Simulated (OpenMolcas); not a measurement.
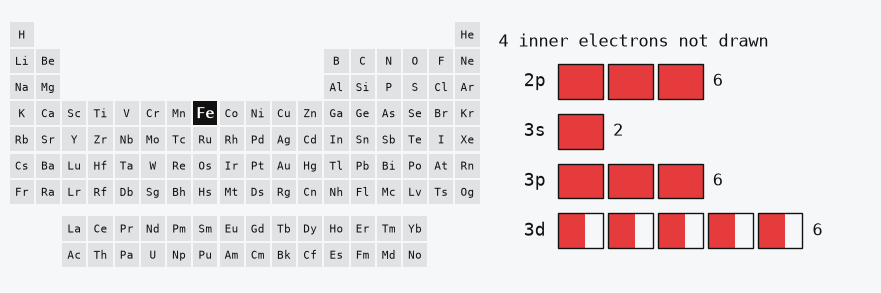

Left, the place of iron in the periodic table; right, the outer shells of the leading configuration of the lowest level: a box for each of the 2l + 1 orbitals, shaded by the share of the shell that is filled, with the electron count at the right.

# Fe²⁺: multiconfigurational calculation (part 1 of 2)

System: Fe²⁺, among 5 point charges of −1.5 e at 1.59 Å, square pyramid (C4v), axial distortion 0.96, whose field is part of the energies.
Method: state-averaged CASSCF, active space 6 electrons in the shell 3d, basis ANO-RCC-VDZP, DKH2 scalar Hamiltonian, spin-orbit coupling by RASSI with atomic mean-field integrals (OpenMolcas).

## The input
```
&GATEWAY
Coord
1

Fe 0.0 0.0 0.0
Basis=ANO-RCC-VDZP
Group=NoSym
NoMove
AngMom=0.0 0.0 0.0
AMFI
XField
5 Angstrom 0
1.590000 0.000000 0.000000 -1.500000
0.000000 1.590000 0.000000 -1.500000
-1.590000 0.000000 0.000000 -1.500000
0.000000 -1.590000 0.000000 -1.500000
0.000000 0.000000 1.526400 -1.500000
&SEWARD
&RASSCF
FileOrb=start.orb
Symmetry=1
Spin=5
nActEl=6 0 0
Inactive=9
Ras2=5
CIRoot=5 5 1
SDav=5
CIMx=300
Iter=120 100
PrWF=0.3
OrbListing=Nothing
MaxOrb=0
SupSym
1
10 10 11 12 13 14 23 24 25 26 27
>>> COPY $Project.JobIph JOB001
&RASSCF
FileOrb=start.orb
Symmetry=1
Spin=3
nActEl=6 0 0
Inactive=9
Ras2=5
CIRoot=45 45 1
SDav=45
CIMx=300
Iter=120 100
PrWF=0.3
OrbListing=Nothing
MaxOrb=0
SupSym
1
10 10 11 12 13 14 23 24 25 26 27
>>> COPY $Project.JobIph JOB002
&RASSCF
FileOrb=start.orb
Symmetry=1
Spin=1
nActEl=6 0 0
Inactive=9
Ras2=5
CIRoot=50 50 1
SDav=50
CIMx=300
Iter=120 100
PrWF=0.3
OrbListing=Nothing
MaxOrb=0
SupSym
1
10 10 11 12 13 14 23 24 25 26 27
>>> COPY $Project.JobIph JOB003
&RASSI
NrOfJobIphs=3 5 45 50
1 2 3 4 5
1 2 3 4 5 6 7 8 9 10 11 12 13 14 15 16 17 18 19 20 21 22 23 24 25 26 27
28 29 30 31 32 33 34 35 36 37 38 39 40 41 42 43 44 45
1 2 3 4 5 6 7 8 9 10 11 12 13 14 15 16 17 18 19 20 21 22 23 24 25 26 27
28 29 30 31 32 33 34 35 36 37 38 39 40 41 42 43 44 45 46 47 48 49 50
IphNames
JOB001
JOB002
JOB003
EJob
SpinOrbit
DIPRint=1.0
SOCoupling=1000.0
Subsets=2
Property=9
'ANGMOM' 1 'ANGMOM' 2 'ANGMOM' 3 'MLTPL  1' 1 'MLTPL  1' 2 'MLTPL  1' 3
'AMFI' 1 'AMFI' 2 'AMFI' 3
SOProperty=3
'ANGMOM' 1 'ANGMOM' 2 'ANGMOM' 3
```

The file start.orb holds starting orbitals from an earlier step. A driver script formed the levels outside the program, from RASSI's spin-orbit matrix and the active-space energies, averaged over the components of each term or state.

Hardware: 1 thread of Intel Xeon @ 2.90GHz (Ice Lake), 192 GiB of memory available, shared host.

Run as:
```bash
OMP_NUM_THREADS=1 MOLCAS_MEM=1689 MOLCAS_PROJECT=a pymolcas a.inp > a.log  # once for each step of the input, in one work folder
```

## The program's output (extracts)
```
--- SEWARD ---
Basis set label: FE.ANO-RCC...5S4P2D1F.

      Electronic valence basis set:
      ------------------
      Associated Effective Charge  26.000000 au
      Associated Actual Charge     26.000000 au
      Nuclear Model: Point charge

      Shell  nPrim  nBasis  Cartesian Spherical Contaminant
         s      21       5        X
         p      15       4        X
         d      10       2                 X
         f       6       1                 X
                  Relativistic Douglas-Kroll-Hess integrals:
                    - DKH order of Hamiltonian: 2
                    - DKH order of Properties : 0
                  Atomic mean-field integrals
--- RASSCF ---
Wave function specifications:
      -----------------------------

      Number of closed shell electrons          18
      Number of electrons in active shells       6
      Max number of holes in RAS1 space          0
      Max nr of electrons in RAS3 space          0
      Number of inactive orbitals                9
      Number of active orbitals                  5
      Number of secondary orbitals              20
      Spin quantum number                      2.0
      State symmetry                             1
Orbital specifications:
      -----------------------

      Symmetry species                           1
                                                 a
      Frozen orbitals                            0
      Inactive orbitals                          9
      Active orbitals                            5
      RAS1 orbitals                              0
      RAS2 orbitals                              5
      RAS3 orbitals                              0
      Secondary orbitals                        20
      Deleted orbitals                           0
      Number of basis functions                 34
      Number of CSFs                             5
      Number of root(s) required                 5
      Iter CI   SX   CI       RASSCF       Energy    max ROT     max BLB   max BLB  Level Ln srch  Step   QN
          iter iter root      energy       change     param      element    value   shift minimum  type update
 Nr of preliminary CI iterations:   1
      Total energies have been shifted. Add                -1000.00 au
        1   1    7    0  -275.55323076    0.00E+00  -1.21E-01*  14  27 1  2.05E-01*  0.00   0.00    SX    NO
        2   1    7    0  -275.57098204   -1.78E-02* -7.95E-02    9  22 1  1.55E-01*  0.00   0.00    SX    NO
        3   1    7    0  -275.57047499    5.07E-04* -6.79E-02    7  20 1 -1.44E-01*  0.00   0.00    SX    NO
        4   1    7    0  -275.57349982   -3.02E-03* -6.85E-02    9  22 1  1.39E-01*  0.00   0.00    SX    NO
        5   1    7    0  -275.57227788    1.22E-03*  2.20E-02    8  21 1 -1.38E-01*  0.00   0.50    LS   YES
        6   1    7    0  -275.58860205   -1.63E-02* -2.29E-02    8  21 1 -4.80E-02*  0.00   1.58    SX   YES
        7   1    7    0  -275.58949391   -8.92E-04*  1.91E-02    9  22 1  4.17E-02*  0.00   0.55    SX   YES
        8   1    7    0  -275.58988092   -3.87E-04* -1.66E-02    8  21 1 -3.50E-02*  0.00   0.54    SX   YES
        9   1    7    0  -275.59018577   -3.05E-04*  1.47E-02    9  22 1  3.09E-02*  0.00   0.54    SX   YES
       10   1    7    0  -275.59034724   -1.61E-04* -1.32E-02    9  22 1 -2.77E-02*  0.00   0.53    SX   YES
        ...
       96   1    6    0  -275.59106007    1.62E-09  -2.22E-03    9  22 1 -6.30E-03*  0.00   0.50    SX   YES
       97   1    6    0  -275.59109241   -3.23E-05* -6.36E-04    9  22 1  2.54E-03*  0.00   0.71    QN   YES
       98   1    3    0  -275.59109866   -6.25E-06* -6.24E-07    9  22 1  2.81E-06   0.00   1.00    QN   YES
       99   1    2    0  -275.59109866   -7.05E-12  -9.87E-08    9  22 1  5.62E-07   0.00   1.17    QN   YES
      Convergence after 99 iterations
      100   1    2    0  -275.59109866    1.14E-12  -9.87E-08    9  19 1  2.35E-08   0.00   1.17    QN   YES
      Natural orbitals and occupation numbers for root  1
      sym 1:   1.000000   2.000000   1.000000   1.000000   1.000000
      Natural orbitals and occupation numbers for root  2
      sym 1:   1.000000   1.000000   1.000000   2.000000   1.000000
      Natural orbitals and occupation numbers for root  3
      sym 1:   2.000000   1.000000   1.000000   1.000000   1.000000
::    RASSCF root number  1 Total energy:  -1275.62069757
::    RASSCF root number  2 Total energy:  -1275.62069757
::    RASSCF root number  3 Total energy:  -1275.59164796
::    RASSCF root number  4 Total energy:  -1275.58524656
::    RASSCF root number  5 Total energy:  -1275.53720364
--- RASSCF ---
Wave function specifications:
      -----------------------------

      Number of closed shell electrons          18
      Number of electrons in active shells       6
      Max number of holes in RAS1 space          0
      Max nr of electrons in RAS3 space          0
      Number of inactive orbitals                9
      Number of active orbitals                  5
      Number of secondary orbitals              20
      Spin quantum number                      1.0
      State symmetry                             1
Orbital specifications:
      -----------------------

      Symmetry species                           1
                                                 a
      Frozen orbitals                            0
      Inactive orbitals                          9
      Active orbitals                            5
      RAS1 orbitals                              0
      RAS2 orbitals                              5
      RAS3 orbitals                              0
      Secondary orbitals                        20
      Deleted orbitals                           0
      Number of basis functions                 34
      Number of CSFs                            45
      Number of root(s) required                45
      Iter CI   SX   CI       RASSCF       Energy    max ROT     max BLB   max BLB  Level Ln srch  Step   QN
          iter iter root      energy       change     param      element    value   shift minimum  type update
 Nr of preliminary CI iterations:   1
      Total energies have been shifted. Add                -1000.00 au
        1   1    4    0  -275.43858089    0.00E+00  -1.44E-02   14  27 1 -2.13E-02*  0.00   0.00    SX    NO
        2   1    7    0  -275.43886523   -2.84E-04*  1.20E-02    7  22 1 -2.74E-02*  0.00   0.00    SX    NO
        3   1    7    0  -275.43884673    1.85E-05*  1.27E-02    7  22 1  2.40E-02*  0.00   0.00    SX    NO
        4   1    7    0  -275.43879632    5.04E-05* -1.31E-02    7  22 1 -2.55E-02*  0.00   0.00    SX    NO
        5   1    7    0  -275.43876670    2.96E-05* -9.10E-03    7  22 1  2.62E-02*  0.00   0.49    SX   YES
        6   1    6    0  -275.43934288   -5.76E-04* -2.43E-03    7  22 1 -9.65E-03*  0.00   0.73    QN   YES
        7   1    5    0  -275.43943613   -9.32E-05* -5.79E-05    7  22 1 -1.55E-04*  0.00   1.02    QN   YES
        8   1    3    0  -275.43943617   -4.06E-08*  9.89E-07    7  22 1  7.51E-06   0.00   1.00    QN   YES
        9   1    2    0  -275.43943617   -3.07E-11  -2.23E-07    7  22 1  1.22E-06   0.00   1.18    QN   YES
      Convergence after  9 iterations
       10   1    2    0  -275.43943617    6.82E-13  -2.23E-07    7  15 1  5.40E-08   0.00   1.18    QN   YES
      Natural orbitals and occupation numbers for root  1
      sym 1:   1.087273   1.880553   1.058173   1.894386   0.079615
      Natural orbitals and occupation numbers for root  2
      sym 1:   1.894386   1.880553   1.058173   1.087273   0.079615
      Natural orbitals and occupation numbers for root  3
      sym 1:   1.113431   1.850923   1.000026   1.850923   0.184697
::    RASSCF root number  1 Total energy:  -1275.54522449
::    RASSCF root number  2 Total energy:  -1275.54522449
::    RASSCF root number  3 Total energy:  -1275.54341090
::    RASSCF root number  4 Total energy:  -1275.53484203
::    RASSCF root number  5 Total energy:  -1275.51667129
::    RASSCF root number  6 Total energy:  -1275.51667129
::    RASSCF root number  7 Total energy:  -1275.51481394
::    RASSCF root number  8 Total energy:  -1275.51300409
::    RASSCF root number  9 Total energy:  -1275.51300409
::    RASSCF root number 10 Total energy:  -1275.51251554
::    RASSCF root number 11 Total energy:  -1275.50114117
::    RASSCF root number 12 Total energy:  -1275.50114117
::    RASSCF root number 13 Total energy:  -1275.48579193
::    RASSCF root number 14 Total energy:  -1275.48470419
::    RASSCF root number 15 Total energy:  -1275.48420517
::    RASSCF root number 16 Total energy:  -1275.48367173
::    RASSCF root number 17 Total energy:  -1275.48367173
::    RASSCF root number 18 Total energy:  -1275.47621606
::    RASSCF root number 19 Total energy:  -1275.47394869
::    RASSCF root number 20 Total energy:  -1275.47394869
::    RASSCF root number 21 Total energy:  -1275.46571572
::    RASSCF root number 22 Total energy:  -1275.46523530
::    RASSCF root number 23 Total energy:  -1275.46523530
::    RASSCF root number 24 Total energy:  -1275.46478436
::    RASSCF root number 25 Total energy:  -1275.44887671
::    RASSCF root number 26 Total energy:  -1275.44114650
::    RASSCF root number 27 Total energy:  -1275.43458210
::    RASSCF root number 28 Total energy:  -1275.43365878
::    RASSCF root number 29 Total energy:  -1275.43365878
::    RASSCF root number 30 Total energy:  -1275.43359918
--- RASSCF ---
Wave function specifications:
      -----------------------------

      Number of closed shell electrons          18
      Number of electrons in active shells       6
      Max number of holes in RAS1 space          0
      Max nr of electrons in RAS3 space          0
      Number of inactive orbitals                9
      Number of active orbitals                  5
      Number of secondary orbitals              20
      Spin quantum number                      0.0
      State symmetry                             1
Orbital specifications:
      -----------------------

      Symmetry species                           1
                                                 a
      Frozen orbitals                            0
      Inactive orbitals                          9
      Active orbitals                            5
      RAS1 orbitals                              0
      RAS2 orbitals                              5
      RAS3 orbitals                              0
      Secondary orbitals                        20
      Deleted orbitals                           0
      Number of basis functions                 34
      Number of CSFs                            50
      Number of root(s) required                50
      Iter CI   SX   CI       RASSCF       Energy    max ROT     max BLB   max BLB  Level Ln srch  Step   QN
          iter iter root      energy       change     param      element    value   shift minimum  type update
 Nr of preliminary CI iterations:   1
      Total energies have been shifted. Add                -1000.00 au
        1   1    4    0  -275.36403021    0.00E+00   7.05E-03   12  25 1 -1.02E-02*  0.00   0.00    SX    NO
        2   1    7    0  -275.36409974   -6.95E-05* -5.02E-03    7  22 1 -1.36E-02*  0.00   0.00    SX    NO
        3   1    6    0  -275.36409205    7.69E-06* -5.61E-03    8  20 1  1.20E-02*  0.00   0.00    SX    NO
        4   1    6    0  -275.36407882    1.32E-05* -5.76E-03    8  20 1 -1.29E-02*  0.00   0.00    SX    NO
        5   1    7    0  -275.36406750    1.13E-05* -4.11E-03    8  20 1  1.33E-02*  0.00   0.49    SX   YES
        6   1    6    0  -275.36421307   -1.46E-04*  1.16E-03    9  21 1  5.31E-03*  0.00   0.71    QN   YES
        7   1    4    0  -275.36424105   -2.80E-05* -1.39E-05    8  20 1 -4.71E-05   0.00   1.01    QN   YES
        8   1    3    0  -275.36424105   -3.46E-09   2.06E-07    7  22 1  1.83E-06   0.00   1.00    QN   YES
      Convergence after  8 iterations
        9   1    3    0  -275.36424105    4.55E-13   2.06E-07    7  22 1  3.06E-07   0.00   1.00    QN   YES
      Natural orbitals and occupation numbers for root  1
      sym 1:   1.927160   1.950980   0.113668   1.950980   0.057213
      Natural orbitals and occupation numbers for root  2
      sym 1:   1.896372   1.937590   0.135767   1.087755   0.942516
      Natural orbitals and occupation numbers for root  3
      sym 1:   1.937590   1.087755   0.942516   1.896372   0.135767
::    RASSCF root number  1 Total energy:  -1275.52149413
::    RASSCF root number  2 Total energy:  -1275.49750850
::    RASSCF root number  3 Total energy:  -1275.49750850
::    RASSCF root number  4 Total energy:  -1275.49038396
::    RASSCF root number  5 Total energy:  -1275.47146844
::    RASSCF root number  6 Total energy:  -1275.46857223
::    RASSCF root number  7 Total energy:  -1275.46780954
::    RASSCF root number  8 Total energy:  -1275.46780954
::    RASSCF root number  9 Total energy:  -1275.46194153
::    RASSCF root number 10 Total energy:  -1275.45364630
::    RASSCF root number 11 Total energy:  -1275.44899096
::    RASSCF root number 12 Total energy:  -1275.44899096
::    RASSCF root number 13 Total energy:  -1275.44319483
::    RASSCF root number 14 Total energy:  -1275.44119866
::    RASSCF root number 15 Total energy:  -1275.42669413
::    RASSCF root number 16 Total energy:  -1275.42597502
::    RASSCF root number 17 Total energy:  -1275.42352684
::    RASSCF root number 18 Total energy:  -1275.42352684
::    RASSCF root number 19 Total energy:  -1275.42091728
::    RASSCF root number 20 Total energy:  -1275.41861052
::    RASSCF root number 21 Total energy:  -1275.41861052
::    RASSCF root number 22 Total energy:  -1275.41784307
::    RASSCF root number 23 Total energy:  -1275.40342088
::    RASSCF root number 24 Total energy:  -1275.40103572
::    RASSCF root number 25 Total energy:  -1275.40103572
::    RASSCF root number 26 Total energy:  -1275.38763695
::    RASSCF root number 27 Total energy:  -1275.38342917
::    RASSCF root number 28 Total energy:  -1275.37359784
::    RASSCF root number 29 Total energy:  -1275.37359784
::    RASSCF root number 30 Total energy:  -1275.36546689
```

(Continued in part 2.) Outcome of the run: converged.

Cost: the OpenMolcas run behind this took 37 s on one thread of Intel Xeon Platinum 8375C (Ice Lake). The machine was shared with other jobs.
